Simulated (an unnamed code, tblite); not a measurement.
# Cr(NMe3)2Cl3 (C6H18Cl3CrN2): spin states and exact exchange

Aim: set other spin states of Cr(NMe3)2Cl3 (C6H18Cl3CrN2) against its quartet, on many levels of theory.

Method: as each input shows; program: unnamed code, Gaussian basis.

Plan: doublet, relaxed (GFN1-xTB, GFN2-xTB, PBE0-D4/def2-TZVP, PBE-D4/def2-TZVP, r2SCAN-D4/def2-TZVP, CAM-B3LYP-D4/def2-TZVP, HSE06-D4/def2-TZVP, PBE-QIDH/def2-TZVP, LC-ωPBE(0.10)/def2-SVP, LC-ωPBE(0.15)/def2-SVP, LC-ωPBE(0.20)/def2-SVP, LC-ωPBE(0.30)/def2-SVP, HF/STO-3G, MP2/def2-TZVP, RPA/def2-TZVP); the quartet's energies come from earlier runs.

## 1. The geometry

The quartet was relaxed beforehand with r2SCAN-D4/def2-SVP.

30 atoms, charge 0, spin multiplicity 4.

Atoms are counted from 1 here; the program's logs count them from 0.

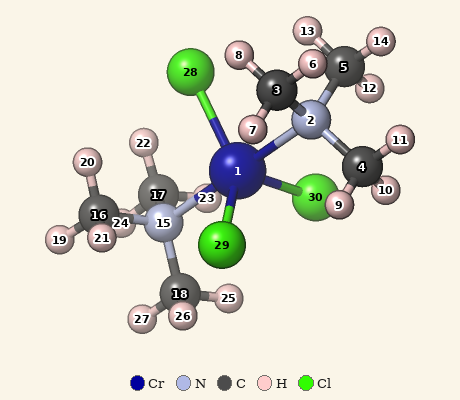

The geometry (chromium blue, nitrogen light blue, carbon dark grey, hydrogen pink, chlorine green); atoms are numbered from 1 in the order of the file.

Formally the metal is d3. No spin-orbit coupling is included.

## 2. Relaxing the doublet

Input file in.yaml:

```yaml
crystal:
  periodic: [false, false, false]
  atoms:
    - {symbol: Cr, position_ang: [0.007920, -0.009346, 0.000292]}
    - {symbol: N, position_ang: [0.020402, 0.037858, 2.175773]}
    - {symbol: C, position_ang: [0.747532, 1.253794, 2.597135]}
    - {symbol: C, position_ang: [-1.362018, 0.076848, 2.702662]}
    - {symbol: C, position_ang: [0.697101, -1.152063, 2.738603]}
    - {symbol: H, position_ang: [0.773481, 1.314215, 3.701389]}
    - {symbol: H, position_ang: [0.238796, 2.139258, 2.192831]}
    - {symbol: H, position_ang: [1.774527, 1.210524, 2.208873]}
    - {symbol: H, position_ang: [-1.865706, 0.984949, 2.349810]}
    - {symbol: H, position_ang: [-1.908703, -0.803939, 2.338823]}
    - {symbol: H, position_ang: [-1.336361, 0.067070, 3.808563]}
    - {symbol: H, position_ang: [0.161463, -2.055993, 2.420916]}
    - {symbol: H, position_ang: [1.728963, -1.198206, 2.369734]}
    - {symbol: H, position_ang: [0.694647, -1.085263, 3.842613]}
    - {symbol: N, position_ang: [-0.016698, -0.028942, -2.175962]}
    - {symbol: C, position_ang: [0.683000, 1.184866, -2.647426]}
    - {symbol: C, position_ang: [0.670254, -1.224704, -2.713663]}
    - {symbol: C, position_ang: [-1.407956, -0.028730, -2.679560]}
    - {symbol: H, position_ang: [0.717232, 1.194904, -3.753286]}
    - {symbol: H, position_ang: [1.708353, 1.185742, -2.250711]}
    - {symbol: H, position_ang: [0.149048, 2.074581, -2.287331]}
    - {symbol: H, position_ang: [1.719023, -1.222693, -2.393185]}
    - {symbol: H, position_ang: [0.178814, -2.127850, -2.328227]}
    - {symbol: H, position_ang: [0.614637, -1.211510, -3.818306]}
    - {symbol: H, position_ang: [-1.922876, -0.924353, -2.306911]}
    - {symbol: H, position_ang: [-1.930996, 0.864693, -2.317923]}
    - {symbol: H, position_ang: [-1.400884, -0.038018, -3.785620]}
    - {symbol: Cl, position_ang: [2.256118, -0.354267, -0.013203]}
    - {symbol: Cl, position_ang: [-1.317420, 1.855460, -0.016905]}
    - {symbol: Cl, position_ang: [-1.071681, -1.978873, 0.040195]}
basis:
  gaussian: {orbitals: def2-SVP}
magnetization: {spin_polarized: true, initial_magnetization: 1}
hamiltonian: {xc: r2scan, dispersion: d4}
scf: {lower_state_search: "off"}
output: {orbitals: {seedname: orbitals}}
relax: {f_tol: 0.03, max_steps: 70}
```

Command:

```console
$ dft run in.yaml --threads 2 --pin off --events-out ev --progress --plain --max-ram 20480MiB --backend cuda --devices 0, --max-vram 18GiB
```

The program printed:

```text
Functional definition: r2SCAN
  name "r2SCAN"
  cite "Furness, Kaplan, Ning, Perdew & Sun, J. Phys. Chem. Lett. 11, 8208 (2020) doi:10.1021/acs.jpclett.0c02405"
  cite "Furness, Kaplan, Ning, Perdew & Sun, J. Phys. Chem. Lett. 11, 9248 (2020) doi:10.1021/acs.jpclett.0c03077"
  parent r2scan
  parameter k0 = 0.174
  parameter k1 = 0.065
  parameter a1 = 4.9479
  exchange = r2scan_x(k0 = k0, k1 = k1, a1 = a1)
  correlation = r2scan_c
these checks for a lower state are left out or cut short: stability, starts, cluster_reference, orbital_swaps, neighbouring_geometries, increment
3318 factors; their error is unknown
mean field evaluation 1: about -75429.6292 eV, gradient 8.3e1 eV
mean field evaluation 2: about -75236.5359 eV, gradient 1.6e2 eV
mean field evaluation 4: about -75293.9277 eV, gradient 2.1e2 eV
mean field evaluation 8: about -75459.4823 eV, gradient 6.2e0 eV
mean field evaluation 16: about -75459.5405 eV, gradient 1.0e-1 eV
mean field -75459.54116133 eV, -2773.0869893648 hartree, gradient 5.1e-6 eV, S^2 1.742704; 0 other end points of the search recorded, 0 dependent functions left out
the calculation of the forces begins
reference -75459.54119007 eV, -2773.0869904211 hartree; 72, 71 occupied and 215, 216 virtual orbitals, 3318 factors
relax step   1: F+E_penalty+E_count = -75459.87411377 eV  Δ(F+E_penalty+E_count) = +0.000e0 eV  max|allowed force component| = 1.931e-1 eV/Å  Δτ_max = 0.0000 Å  (119 SCF iters, accepted)
these checks for a lower state are left out or cut short: stability, starts, cluster_reference, orbital_swaps, neighbouring_geometries, increment
3318 factors; their error is unknown
mean field evaluation 32: about -75459.5476 eV, gradient 3.0e-2 eV
mean field -75459.54800841 eV, -2773.0872409903 hartree, gradient 8.1e-6 eV, S^2 1.726057; 0 other end points of the search recorded, 0 dependent functions left out
the calculation of the forces begins
reference -75459.54803715 eV, -2773.0872420465 hartree; 72, 71 occupied and 215, 216 virtual orbitals, 3318 factors
relax step   2: F+E_penalty+E_count = -75459.88153813 eV  Δ(F+E_penalty+E_count) = -7.424e-3 eV  max|allowed force component| = 7.506e-2 eV/Å  Δτ_max = 0.0393 Å  (60 SCF iters, accepted)
these checks for a lower state are left out or cut short: stability, starts, cluster_reference, orbital_swaps, neighbouring_geometries, increment
3318 factors; their error is unknown
mean field -75459.54948468 eV, -2773.0872952424 hartree, gradient 4.4e-6 eV, S^2 1.722746; 0 other end points of the search recorded, 0 dependent functions left out
the calculation of the forces begins
reference -75459.54951345 eV, -2773.0872962995 hartree; 72, 71 occupied and 215, 216 virtual orbitals, 3318 factors
relax step   3: F+E_penalty+E_count = -75459.88314438 eV  Δ(F+E_penalty+E_count) = -1.606e-3 eV  max|allowed force component| = 2.371e-2 eV/Å  Δτ_max = 0.0134 Å  (56 SCF iters, accepted)
Total energy: -75459.88317315 eV, -2773.0995580673 hartree
Atom 0 at    -0.003619    -0.012903     0.000520 Å, force     0.005967    -0.002911     0.000892 eV/Å
Atom 1 at     0.012199     0.041500     2.174015 Å, force    -0.001358     0.004716     0.022443 eV/Å
Atom 2 at     0.738903     1.257145     2.596290 Å, force    -0.002077    -0.004668     0.001343 eV/Å
Atom 3 at    -1.362960     0.075579     2.719441 Å, force     0.009249    -0.002796    -0.006636 eV/Å
Atom 4 at     0.696754    -1.147758     2.728838 Å, force    -0.000049     0.000571    -0.001689 eV/Å
Atom 5 at     0.773738     1.314096     3.700388 Å, force     0.000981    -0.000590    -0.000250 eV/Å
Atom 6 at     0.224973     2.142786     2.199792 Å, force     0.002195    -0.000663     0.001532 eV/Å
Atom 7 at     1.762822     1.219797     2.200095 Å, force    -0.002132     0.002976     0.000559 eV/Å
Atom 8 at    -1.875850     0.979631     2.371138 Å, force    -0.001317     0.000135     0.000294 eV/Å
Atom 9 at    -1.910447    -0.808446     2.366707 Å, force     0.000907     0.000256     0.002353 eV/Å
Atom 10 at    -1.323103     0.070217     3.824533 Å, force    -0.000527     0.002264    -0.002263 eV/Å
Atom 11 at     0.167565    -2.052526     2.404073 Å, force     0.001790    -0.001054    -0.000561 eV/Å
Atom 12 at     1.728761    -1.184229     2.360819 Å, force    -0.001151     0.000432     0.003821 eV/Å
Atom 13 at     0.694569    -1.091341     3.833239 Å, force     0.000028    -0.001629    -0.000868 eV/Å
Atom 14 at    -0.009455    -0.032731    -2.174052 Å, force     0.002889     0.005168    -0.023708 eV/Å
Atom 15 at     0.691295     1.179375    -2.647298 Å, force     0.004673    -0.008904    -0.000933 eV/Å
Atom 16 at     0.671189    -1.229433    -2.717248 Å, force    -0.001432     0.004870     0.010650 eV/Å
Atom 17 at    -1.399218    -0.026398    -2.681896 Å, force    -0.001100    -0.000499     0.001765 eV/Å
Atom 18 at     0.712080     1.198445    -3.753040 Å, force    -0.003257     0.001909     0.000795 eV/Å
Atom 19 at     1.720527     1.173127    -2.263075 Å, force    -0.003844     0.000824    -0.002656 eV/Å
Atom 20 at     0.166986     2.069442    -2.275047 Å, force     0.003314     0.000179    -0.000007 eV/Å
Atom 21 at     1.719766    -1.233992    -2.398126 Å, force     0.001980    -0.001339     0.000607 eV/Å
Atom 22 at     0.175399    -2.130873    -2.334851 Å, force    -0.001793     0.000054    -0.001365 eV/Å
Atom 23 at     0.616071    -1.214326    -3.821492 Å, force     0.001338    -0.000454     0.000264 eV/Å
Atom 24 at    -1.920770    -0.917573    -2.309072 Å, force    -0.002708     0.001881     0.000105 eV/Å
Atom 25 at    -1.918609     0.870660    -2.325056 Å, force    -0.000822     0.000039    -0.003044 eV/Å
Atom 26 at    -1.389239    -0.038094    -3.787673 Å, force    -0.000911     0.000275     0.000498 eV/Å
Atom 27 at     2.226934    -0.341553    -0.030384 Å, force     0.000358     0.005758     0.000377 eV/Å
Atom 28 at    -1.311016     1.834716    -0.003812 Å, force    -0.002484    -0.005961    -0.002182 eV/Å
Atom 29 at    -1.076232    -1.964330     0.042227 Å, force    -0.008706    -0.000836    -0.002136 eV/Å
Dipole moment:     0.053341     0.145460    -0.002092 e Å
Checks for a lower state left out: stability, starts, cluster_reference, orbital_swaps, neighbouring_geometries, increment
```

It took 19 s on 1 × H100 (card shared with other runs) with 2 threads of AMD EPYC 7R13, shared host; peak host memory 1 GiB.

The steps of the relaxation:

```tsv
step	energy from step 1 (eV)	largest force component (eV/Å)
1	0.0000	0.1931
2	-0.0074	0.0751
3	-0.0090	0.0237
```

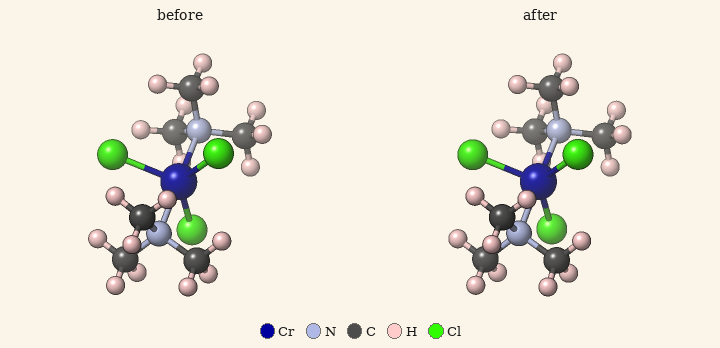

Before and after, at one scale.

Close pairs (by a distance rule), those that changed most:

```tsv
bond	before (Å)	after (Å)	change (Å)
Cr1–Cl29	2.288	2.263	-0.024
Cr1–Cl28	2.275	2.255	-0.020
Cr1–Cl30	2.246	2.227	-0.019
Cr1–N15	2.176	2.175	-0.002
Cr1–N2	2.176	2.174	-0.002
C16–H20	1.099	1.099	-0.001
C4–H10	1.099	1.098	-0.001
C17–H22	1.097	1.096	-0.001
```

## 3. Doublet, first pass, PBE-D4/def2-SVP

start.molden holds the orbitals of an earlier run on this state, given as this run's starting guess.

Input file in.yaml:

```yaml
crystal:
  periodic: [false, false, false]
  atoms:
    - {symbol: Cr, position_ang: [-0.003619, -0.012903, 0.000520]}
    - {symbol: N, position_ang: [0.012199, 0.041500, 2.174015]}
    - {symbol: C, position_ang: [0.738903, 1.257145, 2.596290]}
    - {symbol: C, position_ang: [-1.362960, 0.075579, 2.719441]}
    - {symbol: C, position_ang: [0.696754, -1.147758, 2.728838]}
    - {symbol: H, position_ang: [0.773738, 1.314096, 3.700388]}
    - {symbol: H, position_ang: [0.224973, 2.142786, 2.199792]}
    - {symbol: H, position_ang: [1.762822, 1.219797, 2.200095]}
    - {symbol: H, position_ang: [-1.875850, 0.979631, 2.371138]}
    - {symbol: H, position_ang: [-1.910447, -0.808446, 2.366707]}
    - {symbol: H, position_ang: [-1.323103, 0.070217, 3.824533]}
    - {symbol: H, position_ang: [0.167565, -2.052526, 2.404073]}
    - {symbol: H, position_ang: [1.728761, -1.184229, 2.360819]}
    - {symbol: H, position_ang: [0.694569, -1.091341, 3.833239]}
    - {symbol: N, position_ang: [-0.009455, -0.032731, -2.174052]}
    - {symbol: C, position_ang: [0.691295, 1.179375, -2.647298]}
    - {symbol: C, position_ang: [0.671189, -1.229433, -2.717248]}
    - {symbol: C, position_ang: [-1.399218, -0.026398, -2.681896]}
    - {symbol: H, position_ang: [0.712080, 1.198445, -3.753040]}
    - {symbol: H, position_ang: [1.720527, 1.173127, -2.263075]}
    - {symbol: H, position_ang: [0.166986, 2.069442, -2.275047]}
    - {symbol: H, position_ang: [1.719766, -1.233992, -2.398126]}
    - {symbol: H, position_ang: [0.175399, -2.130873, -2.334851]}
    - {symbol: H, position_ang: [0.616071, -1.214326, -3.821492]}
    - {symbol: H, position_ang: [-1.920770, -0.917573, -2.309072]}
    - {symbol: H, position_ang: [-1.918609, 0.870660, -2.325056]}
    - {symbol: H, position_ang: [-1.389239, -0.038094, -3.787673]}
    - {symbol: Cl, position_ang: [2.226934, -0.341553, -0.030384]}
    - {symbol: Cl, position_ang: [-1.311016, 1.834716, -0.003812]}
    - {symbol: Cl, position_ang: [-1.076232, -1.964330, 0.042227]}
basis:
  gaussian: {orbitals: def2-SVP, initial_orbitals: start.molden}
magnetization: {spin_polarized: true, initial_magnetization: 1}
hamiltonian: {xc: pbe, dispersion: d4}
output: {orbitals: {seedname: orbitals}}
```

Same command.

The program printed:

```text
Functional definition: PBE
  name "PBE"
  cite "Perdew, Burke & Ernzerhof, Phys. Rev. Lett. 77, 3865 (1996) doi:10.1103/PhysRevLett.77.3865"
  parent pbe
  parameter kappa = 0.804
  parameter beta = 0.06672455060314922
  exchange = pbe_x(kappa = kappa, mu = beta*pi^2/3)
  correlation = pbe_c(beta = beta)
3318 factors; their error is unknown
mean field evaluation 1: about -75433.1168 eV, gradient 7.7e0 eV
mean field evaluation 2: about -75433.3197 eV, gradient 2.3e-1 eV
mean field evaluation 4: about -75433.1614 eV, gradient 1.4e-1 eV
mean field evaluation 8: about -75433.1624 eV, gradient 1.9e-3 eV
mean field evaluation 16: about -75433.1624 eV, gradient 7.4e-6 eV
mean field evaluation 32: about -75432.0513 eV, gradient 6.1e0 eV
mean field evaluation 64: about -75433.1593 eV, gradient 4.0e-2 eV
mean field evaluation 96: about -75432.0886 eV, gradient 3.3e0 eV
mean field evaluation 128: about -75433.1565 eV, gradient 2.6e-4 eV
mean field -75433.16238869 eV, -2772.1175873504 hartree, gradient 7.4e-6 eV, S^2 1.693000; 11 other end points of the search recorded, 0 dependent functions left out
reference -75433.16246482 eV, -2772.1175901484 hartree; 72, 71 occupied and 215, 216 virtual orbitals, 3318 factors
Total energy: -75434.35918533 eV, -2772.1615688158 hartree
```

Wall time 23 s (1 × H100 (card shared with other runs) with 2 threads of AMD EPYC 7R13, shared host); peak host memory 1.2 GiB.

Report: HOMO -4.10 eV, LUMO -3.56 eV (over both spins); ⟨S²⟩ 1.693 (pure: 0.75); the next solution that the search met lies 0.002 eV higher. Doubts: spin contamination.

## 4. Doublet, GFN1-xTB

Tight binding, by tblite at 300 K electronic temperature and without a spin-polarisation term:

```python
tblite.interface.Calculator('GFN1-xTB', numbers, positions, charge=0, uhf=1).singlepoint()
```

Energy -1183.7489 eV.

## 5. Doublet, GFN2-xTB

Tight binding, by tblite at 300 K electronic temperature and without a spin-polarisation term:

```python
tblite.interface.Calculator('GFN2-xTB', numbers, positions, charge=0, uhf=1).singlepoint()
```

Energy -1190.1365 eV.

## 6. Doublet, PBE0-D4/def2-TZVP

in.yaml, as its differences from that of step 3:

```diff
@@ -34,5 +34,6 @@
 basis:
-  gaussian: {orbitals: def2-SVP, initial_orbitals: start.molden}
+  gaussian: {orbitals: def2-TZVP, fitting: {mean_field: def2-universal-jkfit}, initial_orbitals: start.molden}
 magnetization: {spin_polarized: true, initial_magnetization: 1}
-hamiltonian: {xc: pbe, dispersion: d4}
+hamiltonian: {xc: pbe0, dispersion: d4}
+scf: {omitted_lower_state_checks: [starts]}
 output: {orbitals: {seedname: orbitals}}
```

The command is unchanged.

The program printed:

```text
Functional definition: PBE0
  name "PBE0"
  cite "Adamo & Barone, J. Chem. Phys. 110, 6158 (1999) doi:10.1063/1.478522"
  cite "Perdew, Burke & Ernzerhof, Phys. Rev. Lett. 77, 3865 (1996) doi:10.1103/PhysRevLett.77.3865"
  parent pbe
  parameter a = 0.25
  parameter kappa = 0.804
  parameter beta = 0.06672455060314922
  exchange = (1 - a)*pbe_x(kappa = kappa, mu = beta*pi^2/3) + a*exact_x
  correlation = pbe_c(beta = beta)
these checks for a lower state are left out or cut short: starts
1576 factors; integrals over basis functions are off by at most 3.9e-1 eV
mean field evaluation 1: about -75456.9110 eV, gradient 1.6e2 eV
mean field evaluation 2: about -75464.5850 eV, gradient 8.0e0 eV
mean field evaluation 4: about -75464.9769 eV, gradient 4.7e-1 eV
mean field evaluation 8: about -75464.9810 eV, gradient 7.6e-4 eV
mean field evaluation 16: about -75464.9810 eV, gradient 5.1e-6 eV
mean field -75464.98101001 eV, -2773.2869001167 hartree, gradient 5.1e-6 eV, S^2 1.717740; 0 other end points of the search recorded, 0 dependent functions left out
reference -75464.98105956 eV, -2773.2869019376 hartree; 72, 71 occupied and 440, 441 virtual orbitals, 1576 factors
Total energy: -75466.01996789 eV, -2773.3250811145 hartree
Checks for a lower state left out: starts
```

Run time: 10 s. Hardware: 1 × H100 (card shared with other runs) with 2 threads of AMD EPYC 7R13, shared host; peak host memory 1.2 GiB.

Report: HOMO -6.69 eV, LUMO -2.74 eV (over both spins); ⟨S²⟩ 1.718 (pure: 0.75). Doubts: spin contamination.

## 7. Doublet, PBE-D4/def2-TZVP

in.yaml, as its differences from that of step 6:

```diff
@@ -36,3 +36,3 @@
 magnetization: {spin_polarized: true, initial_magnetization: 1}
-hamiltonian: {xc: pbe0, dispersion: d4}
+hamiltonian: {xc: pbe, dispersion: d4}
 scf: {omitted_lower_state_checks: [starts]}
```

Same command.

The program printed:

```text
Functional definition: PBE
  name "PBE"
  cite "Perdew, Burke & Ernzerhof, Phys. Rev. Lett. 77, 3865 (1996) doi:10.1103/PhysRevLett.77.3865"
  parent pbe
  parameter kappa = 0.804
  parameter beta = 0.06672455060314922
  exchange = pbe_x(kappa = kappa, mu = beta*pi^2/3)
  correlation = pbe_c(beta = beta)
these checks for a lower state are left out or cut short: starts
1576 factors; integrals over basis functions are off by at most 3.9e-1 eV
mean field evaluation 1: about -75460.0019 eV, gradient 1.4e1 eV
mean field evaluation 2: about -75460.4481 eV, gradient 6.2e-1 eV
mean field evaluation 4: about -75460.4649 eV, gradient 2.2e-1 eV
mean field evaluation 8: about -75460.4652 eV, gradient 4.1e-4 eV
mean field evaluation 16: about -75460.4652 eV, gradient 7.0e-6 eV
mean field -75460.46518525 eV, -2773.1209466176 hartree, gradient 7.0e-6 eV, S^2 1.695737; 0 other end points of the search recorded, 0 dependent functions left out
reference -75460.46525457 eV, -2773.1209491650 hartree; 72, 71 occupied and 440, 441 virtual orbitals, 1576 factors
Total energy: -75461.66197508 eV, -2773.1649278325 hartree
Checks for a lower state left out: starts
```

Wall time 7 s (1 × H100 (card shared with other runs) with 2 threads of AMD EPYC 7R13, shared host); peak host memory 1.1 GiB.

HOMO -4.21 eV, LUMO -3.68 eV (over both spins); ⟨S²⟩ 1.696 (pure: 0.75). Doubts: spin contamination.

## 8. Doublet, r2SCAN-D4/def2-TZVP

in.yaml, as its differences from that of step 7:

```diff
@@ -36,3 +36,3 @@
 magnetization: {spin_polarized: true, initial_magnetization: 1}
-hamiltonian: {xc: pbe, dispersion: d4}
+hamiltonian: {xc: r2scan, dispersion: d4}
 scf: {omitted_lower_state_checks: [starts]}
```

The command is unchanged.

The program printed:

```text
Functional definition: r2SCAN
  name "r2SCAN"
  cite "Furness, Kaplan, Ning, Perdew & Sun, J. Phys. Chem. Lett. 11, 8208 (2020) doi:10.1021/acs.jpclett.0c02405"
  cite "Furness, Kaplan, Ning, Perdew & Sun, J. Phys. Chem. Lett. 11, 9248 (2020) doi:10.1021/acs.jpclett.0c03077"
  parent r2scan
  parameter k0 = 0.174
  parameter k1 = 0.065
  parameter a1 = 4.9479
  exchange = r2scan_x(k0 = k0, k1 = k1, a1 = a1)
  correlation = r2scan_c
these checks for a lower state are left out or cut short: starts
1576 factors; integrals over basis functions are off by at most 3.9e-1 eV
mean field evaluation 1: about -75486.2470 eV, gradient 9.1e0 eV
mean field evaluation 2: about -75486.4205 eV, gradient 2.8e-1 eV
mean field evaluation 4: about -75486.4422 eV, gradient 6.2e-2 eV
mean field evaluation 8: about -75486.4433 eV, gradient 6.5e-3 eV
mean field evaluation 16: about -75486.4434 eV, gradient 2.9e-5 eV
mean field -75486.44336429 eV, -2774.0756270887 hartree, gradient 7.3e-6 eV, S^2 1.728762; 0 other end points of the search recorded, 0 dependent functions left out
reference -75486.44338661 eV, -2774.0756279088 hartree; 72, 71 occupied and 440, 441 virtual orbitals, 1576 factors
Total energy: -75486.77704630 eV, -2774.0878896763 hartree
Checks for a lower state left out: starts
```

Run time: 13 s. Hardware: 1 × H100 (card shared with other runs) with 2 threads of AMD EPYC 7R13, shared host; peak host memory 1.3 GiB.

Report: HOMO -4.62 eV, LUMO -3.79 eV (over both spins); ⟨S²⟩ 1.729 (pure: 0.75). Doubts: spin contamination.

## 9. Doublet, CAM-B3LYP-D4/def2-TZVP

in.yaml, as its differences from that of step 8:

```diff
@@ -36,3 +36,3 @@
 magnetization: {spin_polarized: true, initial_magnetization: 1}
-hamiltonian: {xc: r2scan, dispersion: d4}
+hamiltonian: {xc: {name: CAM-B3LYP}, dispersion: d4}
 scf: {omitted_lower_state_checks: [starts]}
```

Launched as before.

The program printed:

```text
Functional definition: CAM-B3LYP
  name "CAM-B3LYP"
  cite "Yanai, Tew & Handy, Chem. Phys. Lett. 393, 51 (2004) doi:10.1016/j.cplett.2004.06.011"
  cite "Iikura, Tsuneda, Yanai & Hirao, J. Chem. Phys. 115, 3540 (2001) doi:10.1063/1.1383587"
  cite "Becke, Phys. Rev. A 38, 3098 (1988) doi:10.1103/PhysRevA.38.3098"
  cite "Lee, Yang & Parr, Phys. Rev. B 37, 785 (1988) doi:10.1103/PhysRevB.37.785"
  cite "Vosko, Wilk & Nusair, Can. J. Phys. 58, 1200 (1980) doi:10.1139/p80-159"
  parameter alpha = 0.19
  parameter beta = 0.46
  parameter omega = 0.33/bohr
  parameter ac = 0.81
  # Exact exchange under (alpha + beta erf(omega r))/r, Becke's under what is left of 1/r.
  exchange = (1 - alpha - beta)*b88_x + beta*b88_x_sr(omega) + alpha*exact_x + beta*exact_x_lr(omega)
  correlation = (1 - ac)*vwn5_c + ac*lyp_c
these checks for a lower state are left out or cut short: starts
1576 factors; integrals over basis functions are off by at most 3.9e-1 eV
1576 factors; integrals over basis functions are off by at most 4.2e-7 eV
mean field evaluation 1: about -75491.7502 eV, gradient 9.1e0 eV
mean field evaluation 2: about -75491.9640 eV, gradient 2.2e-1 eV
mean field evaluation 4: about -75491.9719 eV, gradient 1.3e-2 eV
mean field evaluation 8: about -75491.9720 eV, gradient 1.1e-4 eV
mean field -75491.97196733 eV, -2774.2787995030 hartree, gradient 7.9e-6 eV, S^2 1.707887; 0 other end points of the search recorded, 0 dependent functions left out
reference -75491.97216988 eV, -2774.2788069467 hartree; 72, 71 occupied and 440, 441 virtual orbitals, 1576 factors
Total energy: -75493.03953093 eV, -2774.3180317416 hartree
Checks for a lower state left out: starts
```

It took 13 s on 1 × H100 (card shared with other runs) with 2 threads of AMD EPYC 7R13, shared host; peak host memory 1.2 GiB.

Report: HOMO -8.27 eV, LUMO -1.65 eV (over both spins); ⟨S²⟩ 1.708 (pure: 0.75). Doubts: spin contamination.

(Continued in part 2 of 2.)
